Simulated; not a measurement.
# C2H7InOS: single points with varied inputs

Aim: run C2H7InOS under a spread of inputs, and see what each costs and gives.

Computed with an electronic-structure code, Gaussian basis. Level: the settings change from run to run.

1 further run of the same task is left out (for a known fault of the program).

## Step 1: The relaxed structure

The structure was relaxed beforehand with PBE0-D4 in a triple-zeta def2 set. In takes a core potential in def2 sets; no spin-orbit term is included.

SMILES `C[O][In]([CH3])[SH]`, 12 atoms, charge 0, spin multiplicity 1.

Atoms are counted from 1 here; the program's logs count them from 0.

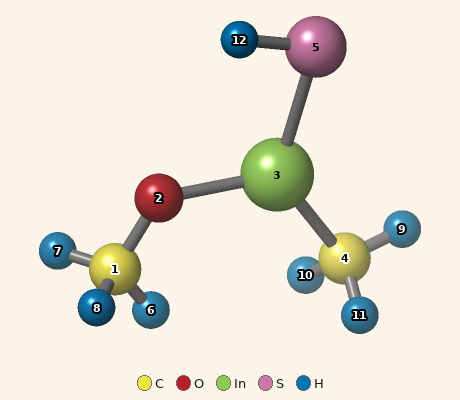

The structure; carbon yellow, oxygen red, indium green, sulfur pink, hydrogen blue; atoms are numbered from 1 in the order of the file.

## Step 2: wB97M-V/def2-mTZVP

Set apart from the defaults: the search for lower states set to full.

Input file in.yaml:

```yaml
crystal:
  periodic: [false, false, false]
  atoms:
    - {symbol: C, position_ang: [-0.757428, 0.014941, 1.935615]}
    - {symbol: O, position_ang: [0.227571, 0.736048, 1.253226]}
    - {symbol: In, position_ang: [0.687148, 0.425482, -0.657753]}
    - {symbol: C, position_ang: [-0.344451, -1.051597, -1.802866]}
    - {symbol: S, position_ang: [2.435199, 1.930310, -1.214977]}
    - {symbol: H, position_ang: [-1.292670, -0.715943, 1.309228]}
    - {symbol: H, position_ang: [-1.510875, 0.696805, 2.350805]}
    - {symbol: H, position_ang: [-0.316990, -0.540719, 2.773975]}
    - {symbol: H, position_ang: [-0.122668, -0.929270, -2.861846]}
    - {symbol: H, position_ang: [-1.417687, -0.952972, -1.639052]}
    - {symbol: H, position_ang: [-0.027401, -2.043689, -1.479705]}
    - {symbol: H, position_ang: [2.440243, 2.430604, 0.033360]}
basis:
  gaussian: {orbitals: def2-mTZVP}
hamiltonian: {xc: {name: wB97M-V}}
scf: {lower_state_search: full}
```

The run is started by

```
$ dft run in.yaml --threads 2 --pin off --events-out ev --progress --plain --max-ram 32768MiB --backend cpu
```

The log of the run (excerpt; [...] marks lines left out):

```text
Functional definition: wB97M-V
  name "wB97M-V"
  cite "Mardirossian & Head-Gordon, J. Chem. Phys. 144, 214110 (2016) doi:10.1063/1.4952647"
  cite "Becke, J. Chem. Phys. 107, 8554 (1997) doi:10.1063/1.475007"
  cite "Vydrov & Van Voorhis, J. Chem. Phys. 133, 244103 (2010) doi:10.1063/1.3521275"
  # Of w^i u^j: cxij and so on, Table III.
[...]
  gx(w, u) = 1 - cx + cx01*u + cx10*w
  gss(w, u) = css00 + css04*u^4 + css10*w + css20*w^2 + css43*w^4*u^3
  gos(w, u) = cos00 + cos10*w + (cos20 + cos21*u)*w^2 + (cos60 + cos61*u)*w^6
[...]
      + integral(e_c_pw_mod_opposite_spin*gos(b97_w_opposite, b97_u_opposite)) + vv10(b, c)
1452 factors; their error is unknown
414 factors; integrals over basis functions are off by at most 7.7e-6 eV
[...]
mean field -20242.83398467 eV, -743.9104278509 hartree, gradient 7.1e-5 eV, S^2 0.000000; 0 other end points of the search recorded, 0 dependent functions left out
reference -20242.83405770 eV, -743.9104305346 hartree; 32, 32 occupied and 109, 109 virtual orbitals, 1452 factors
Total energy: -20242.83405770 eV, -743.9104305346 hartree
```

Wall time 12 s (2 threads of AMD EPYC 7R13, shared host); peak memory 0.48 GiB.

## Step 3: r2SCAN/ANO-RCC-VTZP

Set apart from the defaults: multiplicity 3, atoms shaken by 0.15 Å, rVV10 dispersion, high accuracy, the search for lower states set to off.

Input file in.yaml:

```yaml
crystal:
  periodic: [false, false, false]
  atoms:
    - {symbol: C, position_ang: [-0.617461, -0.092954, 2.041424]}
    - {symbol: O, position_ang: [0.131089, 0.992940, 1.148573]}
    - {symbol: In, position_ang: [0.820565, 0.303870, -0.620696]}
    - {symbol: C, position_ang: [-0.371116, -1.427049, -1.974404]}
    - {symbol: S, position_ang: [2.452237, 1.908731, -0.970990]}
    - {symbol: H, position_ang: [-1.443409, -0.779966, 1.266580]}
    - {symbol: H, position_ang: [-1.363905, 0.557800, 2.298085]}
    - {symbol: H, position_ang: [-0.072670, -0.527534, 3.207233]}
    - {symbol: H, position_ang: [-0.046010, -1.194374, -2.954407]}
    - {symbol: H, position_ang: [-1.254555, -1.056502, -1.590382]}
    - {symbol: H, position_ang: [0.284193, -2.351843, -1.503774]}
    - {symbol: H, position_ang: [2.483682, 2.405160, 0.068586]}
basis:
  gaussian: {orbitals: ANO-RCC-VTZP}
magnetization: {spin_polarized: true, initial_magnetization: 2}
hamiltonian: {xc: {name: r2SCAN}, dispersion: rvv10}
accuracy: high
scf: {lower_state_search: off}
output: {forces: true}
```

The run is started by

```
$ dft run in.yaml --threads 2 --pin off --events-out ev --progress --plain --max-ram 32768MiB --backend cuda --devices 0, --max-vram 18GiB
```

The log of the run (excerpt; [...] marks lines left out):

```text
Functional definition: r2SCAN+rVV10
  name "r2SCAN+rVV10"
  cite "Furness, Kaplan, Ning, Perdew & Sun, J. Phys. Chem. Lett. 11, 8208 (2020) doi:10.1021/acs.jpclett.0c02405"
  cite "Furness, Kaplan, Ning, Perdew & Sun, J. Phys. Chem. Lett. 11, 9248 (2020) doi:10.1021/acs.jpclett.0c03077"
  cite "Vydrov & Van Voorhis, J. Chem. Phys. 133, 244103 (2010) doi:10.1063/1.3521275"
  cite "Sabatini, Gorni & de Gironcoli, Phys. Rev. B 87, 041108(R) (2013) doi:10.1103/PhysRevB.87.041108"
  cite "Ning et al., Phys. Rev. B 106, 075422 (2022) doi:10.1103/PhysRevB.106.075422"
  parent "r2scan"
[...]
5586 factors; integrals over basis functions are off by at most 4.9e-9 eV
[...]
mean field -175119.95195033 eV, -6435.5395336079 hartree, gradient 4.5e-8 eV, S^2 2.013230; 0 other end points of the search recorded, 0 dependent functions left out
[...]
Atom 4 at     2.452237     1.908731    -0.970990 Å, force     1.597540    -1.867384    -8.636249 eV/Å
Atom 5 at    -1.443409    -0.779966     1.266580 Å, force     3.256801     0.899614     2.299387 eV/Å
Atom 6 at    -1.363905     0.557800     2.298085 Å, force    -1.864458     1.500930     1.782607 eV/Å
Atom 7 at    -0.072670    -0.527534     3.207233 Å, force    -1.299984     0.932939    -4.273925 eV/Å
Atom 8 at    -0.046010    -1.194374    -2.954407 Å, force     0.013875     0.368289    -0.903702 eV/Å
Atom 9 at    -1.254555    -1.056502    -1.590382 Å, force    -1.742695     0.399846     0.873094 eV/Å
Atom 10 at     0.284193    -2.351843    -1.503774 Å, force    -2.114825     2.640774    -0.878537 eV/Å
Atom 11 at     2.483682     2.405160     0.068586 Å, force    -0.104560     3.425280     7.770715 eV/Å
Dipole moment:    -0.529800    -0.593818    -0.151156 e Å
Checks for a lower state left out: stability, starts, cluster_reference, orbital_swaps, neighbouring_geometries, increment
```

Wall time 1.7 min (1 × H100 (card shared with other runs) with 2 threads of AMD EPYC 7R13, shared host); peak host memory 1.8 GiB.

Largest force 8.979 eV/Å, dipole 3.89 D, ⟨S²⟩ 2.013.

## Step 4: RPBE/def2-SVP

Set apart from the defaults: D3(BJ) dispersion.

Input file in.yaml:

```yaml
crystal:
  periodic: [false, false, false]
  atoms:
    - {symbol: C, position_ang: [-0.757428, 0.014941, 1.935615]}
    - {symbol: O, position_ang: [0.227571, 0.736048, 1.253226]}
    - {symbol: In, position_ang: [0.687148, 0.425482, -0.657753]}
    - {symbol: C, position_ang: [-0.344451, -1.051597, -1.802866]}
    - {symbol: S, position_ang: [2.435199, 1.930310, -1.214977]}
    - {symbol: H, position_ang: [-1.292670, -0.715943, 1.309228]}
    - {symbol: H, position_ang: [-1.510875, 0.696805, 2.350805]}
    - {symbol: H, position_ang: [-0.316990, -0.540719, 2.773975]}
    - {symbol: H, position_ang: [-0.122668, -0.929270, -2.861846]}
    - {symbol: H, position_ang: [-1.417687, -0.952972, -1.639052]}
    - {symbol: H, position_ang: [-0.027401, -2.043689, -1.479705]}
    - {symbol: H, position_ang: [2.440243, 2.430604, 0.033360]}
basis:
  gaussian: {orbitals: def2-SVP}
hamiltonian: {xc: {name: RPBE}, dispersion: d3bj}
output: {forces: true}
```

The run is started by

```
$ dft run in.yaml --threads 2 --pin off --events-out ev --progress --plain --max-ram 32768MiB --backend cpu
```

The log of the run (excerpt; [...] marks lines left out):

```text
Functional definition: RPBE
  name "RPBE"
  cite "Hammer, Hansen & Nørskov, Phys. Rev. B 59, 7413 (1999) doi:10.1103/PhysRevB.59.7413"
  cite "Perdew, Burke & Ernzerhof, Phys. Rev. Lett. 77, 3865 (1996) doi:10.1103/PhysRevLett.77.3865"
[...]
1386 factors; their error is unknown
[...]
mean field -20239.32567853 eV, -743.7814999783 hartree, gradient 5.6e-5 eV, S^2 0.000000; 0 other end points of the search recorded, 0 dependent functions left out
[...]
reference -20239.32572415 eV, -743.7815016548 hartree; 32, 32 occupied and 89, 89 virtual orbitals, 1386 factors
Total energy: -20240.90050008 eV, -743.8393736026 hartree
Atom 0 at    -0.757428     0.014941     1.935615 Å, force     0.225304     0.122167    -0.270226 eV/Å
Atom 1 at     0.227571     0.736048     1.253226 Å, force     0.205070     0.466051     0.637944 eV/Å
Atom 2 at     0.687148     0.425482    -0.657753 Å, force    -0.041189    -0.242107    -0.497710 eV/Å
Atom 3 at    -0.344451    -1.051597    -1.802866 Å, force     0.028331     0.037246     0.012065 eV/Å
Atom 4 at     2.435199     1.930310    -1.214977 Å, force     0.389050     0.152735    -0.586130 eV/Å
Atom 5 at    -1.292670    -0.715943     1.309228 Å, force    -0.304136    -0.397017    -0.298655 eV/Å
Atom 6 at    -1.510875     0.696805     2.350805 Å, force    -0.459005     0.333703     0.272864 eV/Å
Atom 7 at    -0.316990    -0.540719     2.773975 Å, force     0.183570    -0.334235     0.499459 eV/Å
Atom 8 at    -0.122668    -0.929270    -2.861846 Å, force     0.140092     0.098632    -0.530113 eV/Å
Atom 9 at    -1.417687    -0.952972    -1.639052 Å, force    -0.527463     0.090469     0.111698 eV/Å
Atom 10 at    -0.027401    -2.043689    -1.479705 Å, force     0.194353    -0.473308     0.193874 eV/Å
Atom 11 at     2.440243     2.430604     0.033360 Å, force    -0.033976     0.145663     0.454931 eV/Å
Dipole moment:    -0.307919    -0.367302    -0.137570 e Å
```

Run time: 2.2 s. Hardware: 2 threads of AMD EPYC 7R13, shared host.

Largest force 0.816 eV/Å, dipole 2.40 D.

## Step 5: BLYP/def2-mTZVPP

Changes to in.yaml since step 4:

```diff
@@ -16,4 +16,3 @@
 basis:
-  gaussian: {orbitals: def2-SVP}
-hamiltonian: {xc: {name: RPBE}, dispersion: d3bj}
-output: {forces: true}
+  gaussian: {orbitals: def2-mTZVPP}
+hamiltonian: {xc: {name: BLYP}}
```

Launched as before.

The log of the run:

```text
Functional definition: BLYP
  name "BLYP"
  cite "Becke, Phys. Rev. A 38, 3098 (1988) doi:10.1103/PhysRevA.38.3098"
  cite "Lee, Yang & Parr, Phys. Rev. B 37, 785 (1988) doi:10.1103/PhysRevB.37.785"
  parameter beta = 0.0042
  parameter a = 0.04918
  parameter b = 0.132
  parameter c = 0.2533
  parameter d = 0.349
  exchange = b88_x(beta = beta)
  correlation = lyp_c(a = a, b = b, c = c, d = d)
1537 factors; their error is unknown
mean field evaluation 1: about -20224.1705 eV, gradient 9.7e1 eV
mean field evaluation 2: about -20063.4979 eV, gradient 2.3e2 eV
mean field evaluation 4: about -20243.6491 eV, gradient 1.5e1 eV
mean field evaluation 8: about -20244.2725 eV, gradient 2.7e-1 eV
mean field evaluation 16: about -20244.2393 eV, gradient 4.2e-3 eV
mean field -20244.23925320 eV, -743.9620705168 hartree, gradient 5.4e-5 eV, S^2 0.000000; 0 other end points of the search recorded, 0 dependent functions left out
reference -20244.23967580 eV, -743.9620860472 hartree; 32, 32 occupied and 128, 128 virtual orbitals, 1537 factors
Total energy: -20244.23967580 eV, -743.9620860472 hartree
```

Run time: 2.6 s. Hardware: 2 threads of AMD EPYC 7R13, shared host.

(Continued in part 2 of 2.)
